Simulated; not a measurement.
## Geometry relaxation of CHF$_{3}$

System: CHF$_{3}$.
Method: RKS PBE0-D4/def2-TZVP.

Figures and captions count atoms from 1; the log counts them from 0 in places.

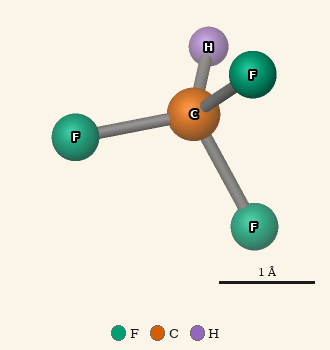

**Figure 1.** The starting structure (ball-and-stick view, seen at a tilt). Bond lengths as drawn: C–F 1.29 to 1.37 Å and C–H 1.09 Å.

## Input
```yaml
crystal:
  periodic: [false, false, false]
  atoms:
    - {symbol: F, position_ang: [-0.729836, 0.785386, -0.349440]}
    - {symbol: C, position_ang: [-0.038680, -0.037075, 0.501160]}
    - {symbol: F, position_ang: [-0.817205, -0.992342, 0.890153]}
    - {symbol: F, position_ang: [0.928307, -0.554190, -0.320529]}
    - {symbol: H, position_ang: [0.409029, 0.534640, 1.313481]}
basis:
  gaussian: {orbitals: def2-TZVP}
hamiltonian: {xc: pbe0, dispersion: d4}
relax: {f_tol: 0.005, max_steps: 200}
```

Machine: 4 threads of Intel Xeon @ 2.50GHz, 15 GiB of memory available, shared host.

Launch command:
```bash
dft run in.yaml --threads 4 --pin off --events-out ev --progress --plain --max-ram 9574MiB
```

## The program's output
```
Functional definition: PBE0
  name "PBE0"
  cite "Adamo & Barone, J. Chem. Phys. 110, 6158 (1999) doi:10.1063/1.478522"
  cite "Perdew, Burke & Ernzerhof, Phys. Rev. Lett. 77, 3865 (1996) doi:10.1103/PhysRevLett.77.3865"
  parent pbe
  parameter a = 0.25
  parameter kappa = 0.804
  parameter beta = 0.06672455060314922
  exchange = (1 - a)*pbe_x(kappa = kappa, mu = beta*pi^2/3) + a*exact_x
  correlation = pbe_c(beta = beta)
692 factors; their error is unknown
mean field evaluation 1: about -9197.4853 eV, gradient 3.6e1 eV
mean field evaluation 2: about -9196.1592 eV, gradient 4.8e1 eV
mean field evaluation 4: about -9199.0828 eV, gradient 1.2e0 eV
mean field evaluation 8: about -9199.1141 eV, gradient 2.6e-2 eV
mean field -9199.11410023 eV, -338.0612077998 hartree, gradient 1.4e-5 eV, S^2 0.000000; 0 other end points of the search recorded, 0 dependent functions left out
the calculation of the forces begins
reference -9199.11411463 eV, -338.0612083291 hartree; 17, 17 occupied and 113, 113 virtual orbitals, 692 factors
relax step   1: F+E_penalty+E_count = -9199.15239160 eV  Δ(F+E_penalty+E_count) = +0.000e0 eV  max|allowed force component| = 3.066e0 eV/Å  Δτ_max = 0.0000 Å  (25 SCF iters, accepted)
these checks for a lower state are left out or cut short: starts, cluster_reference, orbital_swaps, neighbouring_geometries, increment
692 factors; their error is unknown
mean field evaluation 16: about -9199.1275 eV, gradient 4.3e0 eV
mean field -9199.20720748 eV, -338.0646294281 hartree, gradient 1.5e-5 eV, S^2 0.000000; 0 other end points of the search recorded, 0 dependent functions left out
the calculation of the forces begins
reference -9199.20722194 eV, -338.0646299596 hartree; 17, 17 occupied and 113, 113 virtual orbitals, 692 factors
relax step   2: F+E_penalty+E_count = -9199.24547130 eV  Δ(F+E_penalty+E_count) = -9.308e-2 eV  max|allowed force component| = 1.376e0 eV/Å  Δτ_max = 0.0312 Å  (29 SCF iters, accepted)
these checks for a lower state are left out or cut short: starts, cluster_reference, orbital_swaps, neighbouring_geometries, increment
692 factors; their error is unknown
mean field -9199.23791936 eV, -338.0657580692 hartree, gradient 1.6e-5 eV, S^2 0.000000; 0 other end points of the search recorded, 0 dependent functions left out
the calculation of the forces begins
reference -9199.23793388 eV, -338.0657586026 hartree; 17, 17 occupied and 113, 113 virtual orbitals, 692 factors
relax step   3: F+E_penalty+E_count = -9199.27619914 eV  Δ(F+E_penalty+E_count) = -3.073e-2 eV  max|allowed force component| = 9.593e-2 eV/Å  Δτ_max = 0.0227 Å  (29 SCF iters, accepted)
these checks for a lower state are left out or cut short: starts, cluster_reference, orbital_swaps, neighbouring_geometries, increment
692 factors; their error is unknown
mean field evaluation 32: about -9199.2093 eV, gradient 6.2e-1 eV
mean field -9199.23827949 eV, -338.0657713036 hartree, gradient 1.7e-5 eV, S^2 0.000000; 0 other end points of the search recorded, 0 dependent functions left out
the calculation of the forces begins
reference -9199.23829398 eV, -338.0657718363 hartree; 17, 17 occupied and 113, 113 virtual orbitals, 692 factors
relax step   4: F+E_penalty+E_count = -9199.27654865 eV  Δ(F+E_penalty+E_count) = -3.495e-4 eV  max|allowed force component| = 8.782e-2 eV/Å  Δτ_max = 0.0059 Å  (31 SCF iters, accepted)
these checks for a lower state are left out or cut short: starts, cluster_reference, orbital_swaps, neighbouring_geometries, increment
692 factors; their error is unknown
mean field -9199.23861044 eV, -338.0657834657 hartree, gradient 1.7e-5 eV, S^2 0.000000; 0 other end points of the search recorded, 0 dependent functions left out
the calculation of the forces begins
reference -9199.23862493 eV, -338.0657839983 hartree; 17, 17 occupied and 113, 113 virtual orbitals, 692 factors
relax step   5: F+E_penalty+E_count = -9199.27688621 eV  Δ(F+E_penalty+E_count) = -3.376e-4 eV  max|allowed force component| = 1.901e-3 eV/Å  Δτ_max = 0.0033 Å  (32 SCF iters, accepted)
692 factors; their error is unknown
mean field evaluation 64: about -9199.2386 eV, gradient 7.3e-3 eV
```

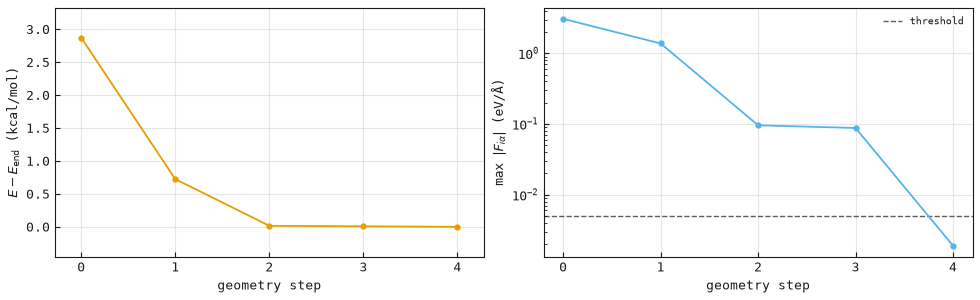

**Figure 2.** Progress of the relaxation, step by step (the first geometry is step 0 here and step 1 in the log).

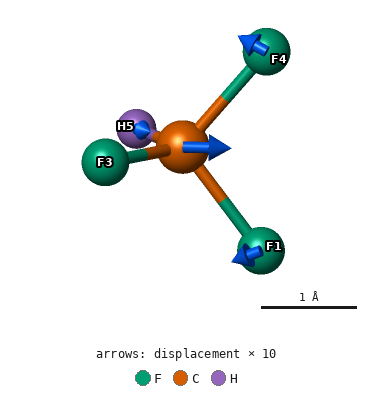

**Figure 3.** The starting structure with the displacements as blue arrows, magnified 10 times (ball-and-stick view, seen at a tilt). The two geometries are laid on each other by the best rigid fit. The atom that moves furthest after the best rigid fit is C2 (0.052 Å). Largest moves by element: C 0.052 Å, F 0.036 Å, H 0.022 Å. Among the contacts that change: C2–F3 1.292 → 1.331 Å, C2–F4 1.370 → 1.331 Å. Among the angles that change: F1–C2–F4 102.1° → 108.5°, F3–C2–H5 114.3° → 110.4°. The energy falls by 2.87 kcal/mol in 4 geometry steps. The largest force component goes from 3.1 to 0.0019 eV/Å. (Atoms are counted from 1 in the order of the input.)

```
mean field -9199.23861044 eV, -338.0657834657 hartree, gradient 1.7e-5 eV, S^2 0.000000; 1 other end points of the search recorded, 0 dependent functions left out
the calculation of the forces begins
reference -9199.23862493 eV, -338.0657839983 hartree; 17, 17 occupied and 113, 113 virtual orbitals, 692 factors
Total energy: -9199.27690070 eV, -338.0671906069 hartree
Atom 0 at    -0.743487     0.792688    -0.317222 Å, force     0.000450     0.000205     0.000179 eV/Å
Atom 1 at    -0.026060    -0.022490     0.453131 Å, force    -0.001040    -0.001329    -0.001901 eV/Å
Atom 2 at    -0.820321    -0.996130     0.893401 Å, force     0.000349     0.000447     0.000700 eV/Å
Atom 3 at     0.937631    -0.565450    -0.287911 Å, force     0.000103     0.000486     0.000173 eV/Å
Atom 4 at     0.403853     0.527801     1.293426 Å, force     0.000138     0.000190     0.000849 eV/Å
Dipole moment:     0.127354     0.163012     0.248919 e Å
```

## Trajectory as extended XYZ (Å, eV, eV/Å), 5 frames, from step=1 to step=5
```
5
Properties=species:S:1:pos:R:3:forces:R:3 step=1 energy=-9199.15239
F    -0.7298    0.7854   -0.3494    0.1270  -0.3289   1.2139
C    -0.0387   -0.0371    0.5012    0.8672   1.0073  -3.0663
F    -0.8172   -0.9923    0.8902   -0.5716  -0.6956   0.5537
F     0.9283   -0.5542   -0.3205   -0.3738   0.0756   1.2052
H     0.4090    0.5346    1.3135   -0.0488  -0.0584   0.0935
5
Properties=species:S:1:pos:R:3:forces:R:3 step=2 energy=-9199.24547
F    -0.7451    0.7993   -0.3260    0.2544  -0.4513   0.5400
C    -0.0364   -0.0348    0.4717    0.6939   0.8293  -1.3761
F    -0.8173   -0.9924    0.8920   -0.4115  -0.5044   0.2318
F     0.9446   -0.5657   -0.2966   -0.5059   0.1630   0.5267
H     0.4057    0.5301    1.2937   -0.0309  -0.0366   0.0777
5
Properties=species:S:1:pos:R:3:forces:R:3 step=3 energy=-9199.27620
F    -0.7433    0.7920   -0.3148   -0.0437   0.0348  -0.0510
C    -0.0274   -0.0241    0.4538    0.0653   0.0827   0.0880
F    -0.8222   -0.9986    0.8897    0.0111   0.0147   0.0431
F     0.9369   -0.5654   -0.2855    0.0443  -0.0363  -0.0495
H     0.4077    0.5325    1.2916   -0.0770  -0.0959  -0.0306
5
Properties=species:S:1:pos:R:3:forces:R:3 step=4 energy=-9199.27655
F    -0.7453    0.7952   -0.3161    0.0559  -0.0775   0.0155
C    -0.0264   -0.0229    0.4526   -0.0053  -0.0070  -0.0226
F    -0.8211   -0.9971    0.8938    0.0340   0.0413  -0.0333
F     0.9404   -0.5667   -0.2867   -0.0878   0.0386   0.0129
H     0.4040    0.5279    1.2912    0.0032   0.0046   0.0274
5
Properties=species:S:1:pos:R:3:forces:R:3 step=5 energy=-9199.27689
F    -0.7435    0.7927   -0.3172    0.0004   0.0002   0.0002
C    -0.0261   -0.0225    0.4531   -0.0010  -0.0013  -0.0019
F    -0.8203   -0.9961    0.8934    0.0003   0.0004   0.0007
F     0.9376   -0.5655   -0.2879    0.0001   0.0005   0.0002
H     0.4039    0.5278    1.2934    0.0001   0.0002   0.0008
```

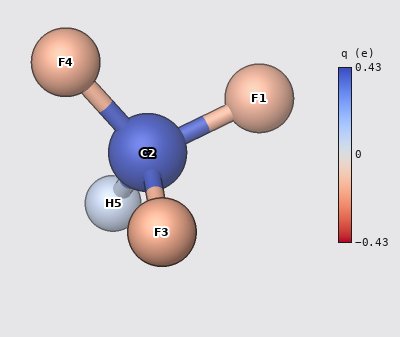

**Figure 4.** Mulliken charges, as the colour of each atom (ball-and-stick view, seen at a tilt; atoms are numbered from 1 in the order of the input; Mulliken charges depend strongly on the basis). By element: F −0.16, C +0.41 and H +0.08 e.

## Key numbers

```json
{"quantity": "outcome", "value": "converged"}
{"quantity": "total energy", "value": "−9199.2769 eV"}
{"quantity": "mean-field energy", "value": "−9199.2386 eV"}
{"quantity": "dispersion energy", "value": "−0.0383 eV"}
{"quantity": "SCF solution under orbital rotations", "value": "stable"}
{"quantity": "largest force (length of the vector) at the end", "value": "0.003 eV/Å"}
{"quantity": "dipole moment", "value": "1.55 D"}
{"quantity": "wall time", "value": "5 s (CPU time 17 s)"}
{"quantity": "peak memory", "value": "0.42 GiB"}
```
